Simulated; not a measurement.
# The substitutional impurity I_S in CdS (P6_3mc) at charge 0

Wanted: the geometry of I_S at charge 0 in CdS (P6_3mc), and the states that it brings. We take a cell of 72 host atoms with 1 S taken out and 1 I put in.

Calculated with an electronic-structure code; plane-wave PAW DFT, r2SCAN; relaxation and single points of a defect supercell.

**1. Set-up**

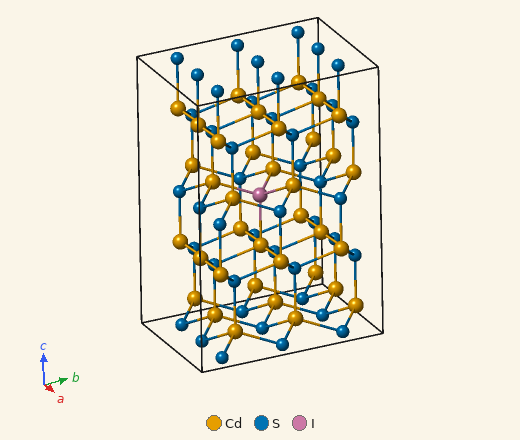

The starting structure, seen slightly off an axis (cadmium orange, sulfur blue, iodine pink). Some periodic images of atoms are drawn too.

The cell holds 72 atoms: 36 Cd, 35 S and 1 I. Cell: a = 12.492 Å, b = 12.492 Å, c = 13.535 Å, α = 90.0°, β = 90.0°, γ = 120.0°. It derives from CdS (space group P6_3mc). Nearest the centre at fractional (0.556, 0.444, 0.438): I35 at 0.00 Å, Cd30 at 2.54 Å, Cd62 at 2.54 Å, Cd38 at 2.54 Å, Cd33 at 2.55 Å, S32 at 4.15 Å, S28 at 4.15 Å, S64 at 4.15 Å.

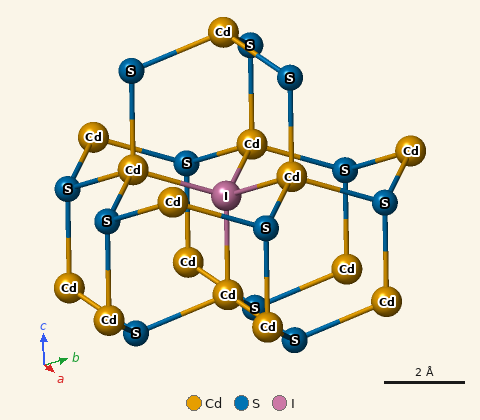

The atoms within 5 Å of the centre.

Structure file:

```xyz
72
Lattice="12.4917 0.0000 0.0000 -6.2458 10.8181 0.0000 0.0000 0.0000 13.5350" Properties=species:S:1:pos:R:3 pbc="T T T"
Cd    2.0819    1.2020    3.3845
Cd    0.0000    2.4040    0.0007
S     2.0819    1.2020    5.9344
S     0.0000    2.4040    2.5506
Cd    2.0819    1.2020   10.1520
Cd    0.0000    2.4040    6.7682
S     2.0819    1.2020   12.7019
S     0.0000    2.4040    9.3181
Cd    0.0000    4.8080    3.3845
Cd   -2.0819    6.0101    0.0007
S     0.0000    4.8080    5.9344
S    -2.0819    6.0101    2.5506
Cd    0.0000    4.8080   10.1520
Cd   -2.0819    6.0101    6.7682
S     0.0000    4.8080   12.7019
S    -2.0819    6.0101    9.3181
Cd   -2.0819    8.4141    3.3845
Cd   -4.1639    9.6161    0.0007
S    -2.0819    8.4141    5.9344
S    -4.1639    9.6161    2.5506
Cd   -2.0819    8.4141   10.1520
Cd   -4.1639    9.6161    6.7682
S    -2.0819    8.4141   12.7019
S    -4.1639    9.6161    9.3181
Cd    6.2458    1.2020    3.3845
Cd    4.1639    2.4040    0.0007
S     6.2458    1.2020    5.9344
S     4.1639    2.4040    2.5506
Cd    6.2458    1.2020   10.1520
Cd    4.1639    2.4040    6.7682
S     6.2458    1.2020   12.7019
S     4.1639    2.4040    9.3181
Cd    4.1639    4.8080    3.3845
Cd    2.0819    6.0101    0.0007
I     4.1639    4.8080    5.9344
S     2.0819    6.0101    2.5506
Cd    4.1639    4.8080   10.1520
Cd    2.0819    6.0101    6.7682
S     4.1639    4.8080   12.7019
S     2.0819    6.0101    9.3181
Cd    2.0819    8.4141    3.3845
Cd    0.0000    9.6161    0.0007
S     2.0819    8.4141    5.9344
S     0.0000    9.6161    2.5506
Cd    2.0819    8.4141   10.1520
Cd    0.0000    9.6161    6.7682
S     2.0819    8.4141   12.7019
S     0.0000    9.6161    9.3181
Cd   10.4097    1.2020    3.3845
Cd    8.3278    2.4040    0.0007
S    10.4097    1.2020    5.9344
S     8.3278    2.4040    2.5506
Cd   10.4097    1.2020   10.1520
Cd    8.3278    2.4040    6.7682
S    10.4097    1.2020   12.7019
S     8.3278    2.4040    9.3181
Cd    8.3278    4.8080    3.3845
Cd    6.2458    6.0101    0.0007
S     8.3278    4.8080    5.9344
S     6.2458    6.0101    2.5506
Cd    8.3278    4.8080   10.1520
Cd    6.2458    6.0101    6.7682
S     8.3278    4.8080   12.7019
S     6.2458    6.0101    9.3181
Cd    6.2458    8.4141    3.3845
Cd    4.1639    9.6161    0.0007
S     6.2458    8.4141    5.9344
S     4.1639    9.6161    2.5506
Cd    6.2458    8.4141   10.1520
Cd    4.1639    9.6161    6.7682
S     6.2458    8.4141   12.7019
S     4.1639    9.6161    9.3181
```

The host's dielectric constants go in as inputs: (6.29, 6.29, 6.38) for the electrons alone, (9.82, 9.82, 10.49) with the ions, computed on the host (DFPT, PBEsol, on the r2SCAN cell), and a cell off the functional's own equilibrium shifts the ionic part.

The cell's shortest repeat is 12.5 Å.

The run is spin-polarised, with the moment locked to 1 μB.

**2. Relaxing the atoms, r2SCAN**

Each atom starts 0.05 Å or so off its site in a random direction: a symmetric start keeps its symmetry, and would miss off-centre moves and Jahn–Teller distortions. Forces are taken at one point at (¼, ¼, ¼). The electron count is odd, so at least one spin is unpaired; this run locks the moment at 1 μB.

Input file q0_M1.relax/input.yaml:

```yaml
crystal:
  lattice:
    - [4.16389271, -3.0e-08, 0.0]
    - [-2.08194633, 3.60603688, 0.0]
    - [0.0, 0.0, 6.76750797]
  atoms:
    - { symbol: Cd, position: [0.66666667, 0.33333333, 0.50010522] }
    - { symbol: Cd, position: [0.33333333, 0.66666667, 0.00010522] }
    - { symbol: S, position: [0.66666667, 0.33333333, 0.87689478] }
    - { symbol: S, position: [0.33333333, 0.66666667, 0.37689478] }
  supercell: [3, 3, 2]
  defects: [{ substitution: { at: 34, symbol: I } }]
basis:
  ecutwfc: 500
  xc_grid: 2
hamiltonian:
  xc: r2scan
  pseudopotentials: { kind: paw, paw: { folder: soft_1 } }
kpoints:
  mp_grid: { grid: [1, 1, 1], shift: [0.25, 0.25, 0.25] }
magnetization:
  spin_polarized: true
  initial_magnetization: 1
  spin_locking: { lock_magnetization: hard }
scf:
  occupations: { method: fixed }
  max_iter: 60
output:
  forces: true
  charged_corrections: { epsilon: [6.29, 6.29, 6.38], static_epsilon: [9.82, 9.82, 10.49] }
relax:
  f_tol: 0.02
  max_steps: 80
  random_displacement: { amplitude: 0.05, seed: 8710 }
checkpoint:
  write: "../q0_M1.relax.run"
  compress: false
  write_wavefunctions: true
  write_every: 100000
```

Launch:

```bash
$ dft run input.yaml --threads 32 --pin off --max-ram 56524MiB --backend cuda --events-out ev --progress --plain --runs-dir out --max-vram 78GiB
```

Numbers of over 12 decimals in the logs are rounded to 6 here.

The program printed:

```text
[... repeated set-up lines and file paths are left out, and long positions are rounded to six places ...]
Warning: This run holds its total moment fixed (magnetization.spin_locking.lock_magnetization: hard) and mixes its density by anderson or broyden (scf.mixing.algorithm, typed or taken by auto). [...]
Engine: dft, aarch64-unknown-linux-gnu
Pseudopotentials: kind: paw
Pseudopotential: Cd, paw, valence charge 20, recommended cutoff 500 eV (meta_gga), soft_1/Cd.paw
Pseudopotential: S, paw, valence charge 6, recommended cutoff 500 eV (meta_gga), soft_1/S.paw
Pseudopotential: I, paw, valence charge 17, recommended cutoff 500 eV (meta_gga), soft_1/I.paw
Functional definition: r2SCAN
  parameter k0 = 0.174
  parameter k1 = 0.065
  parameter a1 = 4.9479
  exchange = r2scan_x(k0 = k0, k1 = k1, a1 = a1)
  correlation = r2scan_c
[...]
Crystal: 72 atoms, lattice volume = 1829.073 Å³
Basis set: ecut = 500 eV, 46549 PW (Γ), exchange–correlation on 192×192×200 points (8 copies of the dense FFT grid, shifted against one another)
Bands: 569, of which v1, the nominal top of the filled ones, is band 474 counted from 1 (473 counted from 0)
Symmetry: 1 space group operations
k-points: 1
Non-local potential: Cd, projectors of the file, l = 0: 3, l = 1: 2, l = 2: 2, l = 3: 1
Non-local potential: S, projectors of the file, l = 0: 2, l = 1: 2, l = 2: 1
Non-local potential: I, projectors of the file, l = 0: 2, l = 1: 2, l = 2: 2, l = 3: 1
PAW form: soft (Blöchl's): semilocal exchange-correlation on the pseudo side does not see the compensation charge
PAW frozen core: Cd, regenerated for the run's functional (the file was generated under x = pbe(κ = 0.804, μ = 0.219515), c = pbe(β = 0.066725))
PAW frozen core: S, regenerated for the run's functional (the file was generated under x = pbe(κ = 0.804, μ = 0.219515), c = pbe(β = 0.066725))
PAW frozen core: I, regenerated for the run's functional (the file was generated under x = pbe(κ = 0.804, μ = 0.219515), c = pbe(β = 0.066725))
PAW one-centre angular grid: Cd, 590 points (default); XC on 160 Gauss nodes
PAW one-centre angular grid: S, 302 points (default); XC on 160 Gauss nodes
PAW one-centre angular grid: I, 590 points (default); XC on 160 Gauss nodes
Initial density: superposition of atomic densities (chi_scale 0.1, normalization cell, long waves kept (reshape's long-wave potential 0.21 eV rms))
Starting moments: Σ|m| = 1 μB on 72 of 72 sites
Initial wavefunctions: pseudopotential atomic-orbital guess
[...]
Functional: x = r2scan, c = r2scan; τ floored in thin density (d = 2e-4 eV/Å³)
SCF iter   1: F=—  HF=-336947.652615 eV  |F-HF|=—  |Δ(HF+E_count)|=         —  Δρ=1.73e-2 (↑1.66e-2 ↓1.73e-2)  dr2=3.28e1  dr2_τ=1.41e-1  dr2_m=5.82e-3  M=1.000 μB ∫|m|=1.000 μB  β_m=1.20  ethr=3.10e-3  ⟨swp⟩=6.0  Hψ=3272  notcnv=0  defer=186
preconditioner: auto → Resta (q_TF=auto, 2.445 Å⁻¹)  ε∞=4.2  [insulator: Δε(μ)=0.528 eV  Ē_g=12.317 eV  n_scr=442 (ndim 8)  ℏωp=22.1 eV  f_vac=0.079  ε∞_Penn≈4.2]
spin=Collinear: Resta preconditioning applied to the charge; magnetization (m = ρ↑ − ρ↓) channel mixes plain (no charge-response kernel on spin).
SCF iter   2: F=—  HF=-336944.057098 eV  |F-HF|=—  |Δ(HF+E_count)|=    3.60e0  Δρ=1.13e-2 (↑1.13e-2 ↓1.13e-2)  dr2=1.43e1  dr2_τ=1.14e-1  dr2_m=1.33e-4  M=1.000 μB ∫|m|=1.031 μB  β_m=1.20  ethr=3.10e-3  ⟨swp⟩=2.0  Hψ=1920  notcnv=0  defer=184  κ⁻¹=1.0e0(r=1)
[...]
SCF 1 converged in 13 iterations: F = -336942.532159 eV  dr2 = 4.34e-7
[...]
SCF 2 converged in 8 iterations: F = -336944.488428 eV  dr2 = 1.39e-5
[...]
SCF 3 converged in 8 iterations: F = -336945.297813 eV  dr2 = 1.42e-5
[...]
SCF 4 converged in 8 iterations: F = -336945.368611 eV  dr2 = 5.36e-6
[...]
SCF 5 converged in 8 iterations: F = -336945.374703 eV  dr2 = 1.09e-6
[...]
SCF 6 converged in 10 iterations: F = -336945.374791 eV  dr2 = 1.70e-8
[...]
SCF 7 converged in 8 iterations: F = -336945.376733 eV  dr2 = 2.19e-7
[...]
SCF 8 converged in 3 iterations: F = -336945.376733 eV  dr2 = 1.93e-8
[...]
SCF 9 converged in 2 iterations: F = -336945.376733 eV  dr2 = 1.04e-8
[...]
- { symbol: S, position: [0.111589, 0.555860, 0.687214] }
    - { symbol: Cd, position: [0.222797, 0.777580, 0.250633] }
    - { symbol: Cd, position: [0.111874, 0.888393, 0.000640] }
    - { symbol: S, position: [0.222379, 0.777862, 0.438911] }
    - { symbol: S, position: [0.111843, 0.888330, 0.188659] }
    - { symbol: Cd, position: [0.222633, 0.777525, 0.749406] }
    - { symbol: Cd, position: [0.111050, 0.889488, 0.498955] }
    - { symbol: S, position: [0.222327, 0.777817, 0.937530] }
    - { symbol: S, position: [0.111622, 0.888696, 0.687205] }
    - { symbol: Cd, position: [0.556683, 0.110263, 0.247848] }
    - { symbol: Cd, position: [0.442619, 0.219086, -0.005259] }
    - { symbol: S, position: [0.558016, 0.110170, 0.436809] }
    - { symbol: S, position: [0.442059, 0.216925, 0.184298] }
    - { symbol: Cd, position: [0.557251, 0.108580, 0.751865] }
    - { symbol: Cd, position: [0.427867, 0.189204, 0.511272] }
    - { symbol: S, position: [0.556676, 0.109982, 0.939125] }
    - { symbol: S, position: [0.443541, 0.220054, 0.694197] }
    - { symbol: Cd, position: [0.556376, 0.444107, 0.213375] }
    - { symbol: Cd, position: [0.442720, 0.557635, -0.005018] }
    - { symbol: I, position: [0.556094, 0.444835, 0.435743] }
    - { symbol: S, position: [0.442457, 0.557918, 0.184556] }
    - { symbol: Cd, position: [0.555965, 0.444231, 0.751027] }
    - { symbol: Cd, position: [0.427223, 0.572931, 0.511081] }
    - { symbol: S, position: [0.555614, 0.444528, 0.940149] }
    - { symbol: S, position: [0.443585, 0.556317, 0.693826] }
    - { symbol: Cd, position: [0.556854, 0.778845, 0.247863] }
    - { symbol: Cd, position: [0.442940, 0.888462, 0.000578] }
    - { symbol: S, position: [0.558156, 0.781524, 0.436791] }
    - { symbol: S, position: [0.443874, 0.888293, 0.188641] }
    - { symbol: Cd, position: [0.557093, 0.780852, 0.751798] }
    - { symbol: Cd, position: [0.444655, 0.889395, 0.499107] }
    - { symbol: S, position: [0.556690, 0.780128, 0.939084] }
    - { symbol: S, position: [0.444235, 0.888590, 0.687278] }
    - { symbol: Cd, position: [0.889350, 0.110940, 0.250429] }
    - { symbol: Cd, position: [0.778241, 0.221913, 0.000465] }
    - { symbol: S, position: [0.889057, 0.111160, 0.438638] }
    - { symbol: S, position: [0.778280, 0.221811, 0.188646] }
    - { symbol: Cd, position: [0.889228, 0.110842, 0.750335] }
    - { symbol: Cd, position: [0.778671, 0.221647, 0.501979] }
    - { symbol: S, position: [0.888894, 0.111208, 0.938349] }
    - { symbol: S, position: [0.777995, 0.222145, 0.689204] }
    - { symbol: Cd, position: [0.889989, 0.443549, 0.247684] }
    - { symbol: Cd, position: [0.781251, 0.557675, -0.005554] }
    - { symbol: S, position: [0.890277, 0.442142, 0.436633] }
    - { symbol: S, position: [0.783496, 0.558286, 0.184045] }
    - { symbol: Cd, position: [0.891703, 0.442976, 0.751900] }
    - { symbol: Cd, position: [0.812219, 0.572863, 0.511434] }
    - { symbol: S, position: [0.890210, 0.443395, 0.939172] }
    - { symbol: S, position: [0.779978, 0.556419, 0.694163] }
    - { symbol: Cd, position: [0.889908, 0.778950, 0.247747] }
    - { symbol: Cd, position: [0.778256, 0.890380, 0.000377] }
    - { symbol: S, position: [0.890067, 0.781224, 0.436633] }
    - { symbol: S, position: [0.778390, 0.889534, 0.188559] }
    - { symbol: Cd, position: [0.891690, 0.781113, 0.751843] }
    - { symbol: Cd, position: [0.778725, 0.890886, 0.502092] }
    - { symbol: S, position: [0.890321, 0.780354, 0.939109] }
    - { symbol: S, position: [0.777958, 0.888766, 0.689297] }
```

The job ended after 19 s (1 × NVIDIA GB200 with 32 threads of Arm Neoverse V2, shared host; peak memory 4.6 GiB).

Relaxation path:

| step | energy less that of the first step (eV) | largest force component (eV/Å) |
| --- | --- | --- |
| 1 | 0.0000 | 3.3887 |
| 2 | -1.9563 | 1.3823 |
| 3 | -2.7657 | 0.3995 |
| 4 | -2.8365 | 0.1209 |
| 5 | -2.8425 | 0.0458 |
| 6 | -2.8426 | 0.0787 |
| 7 | -2.8446 | 0.0080 |
| 8 | -2.8446 | 0.0083 |

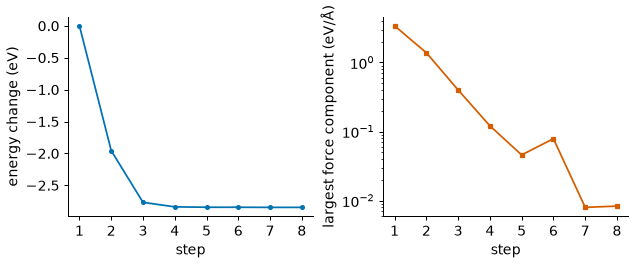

Energy and largest force along the relaxation.

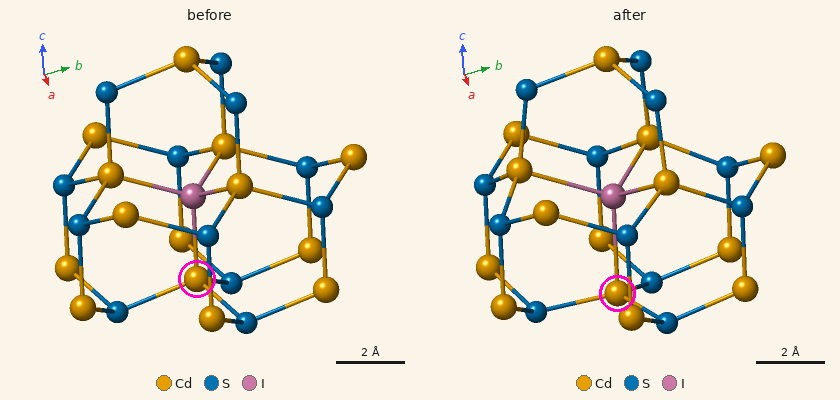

Before and after: the atoms that start within 5 Å of the centre. Cd33, which moves most, is ringed if it is among them.

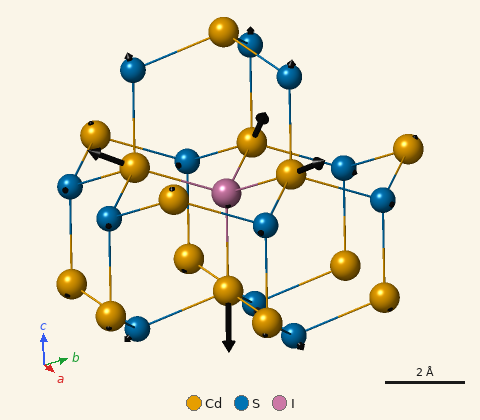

Displacements in the relaxation from the typed sites near the centre, exaggerated, the mean shift taken out; the longest in the cell stands for 0.49 Å.

The atoms that moved most (Å, from the sites as typed, ahead of the random displacement, the mean shift of all atoms taken out):

| atom | dx | dy | dz | length |
| --- | --- | --- | --- | --- |
| Cd33 | 0.010 | -0.004 | -0.493 | 0.493 |
| Cd38 | -0.326 | 0.188 | 0.153 | 0.406 |
| Cd62 | 0.319 | 0.187 | 0.157 | 0.402 |
| Cd30 | -0.004 | -0.358 | 0.155 | 0.390 |
| S32 | 0.000 | -0.024 | 0.081 | 0.085 |
| S64 | 0.019 | 0.009 | 0.081 | 0.083 |
| S60 | 0.052 | 0.029 | -0.056 | 0.082 |
| Cd58 | 0.027 | 0.023 | -0.073 | 0.081 |

The largest force component ends at 0.0083 eV/Å, within the tolerance of 0.02 eV/Å. The energy fell by 2.84 eV, counted from the randomly displaced start.

Neighbours of I35 at the end:

| atom | distance (Å) |
| --- | --- |
| Cd30 | 2.948 |
| Cd62 | 2.954 |
| Cd38 | 2.961 |
| Cd33 | 3.010 |
| S67 | 4.187 |
| S59 | 4.191 |
| S36 | 4.192 |
| S27 | 4.193 |
| S43 | 4.193 |
| S3 | 4.193 |
| S11 | 4.197 |
| S60 | 4.202 |
| S28 | 4.203 |
| S40 | 4.251 |

(Part 1 of 2 ends here.)

[Logs are printed without paths, hosts, clocks, repeated set-up lines and the standing remarks that a program may print on its own settings, such as how far it seeks lower states.]

[Hosts, paths, dates, database ids (printed as entryN), source tags and the programs' standing remarks are cut or masked in the printed files.]

[A defect's name tells the site on which it was built; relaxed atoms can leave that site.]

[For some hosts the program warned that the k-mesh of the response run may be too coarse for force constants and the static dielectric constant; such warnings are not shown here.]
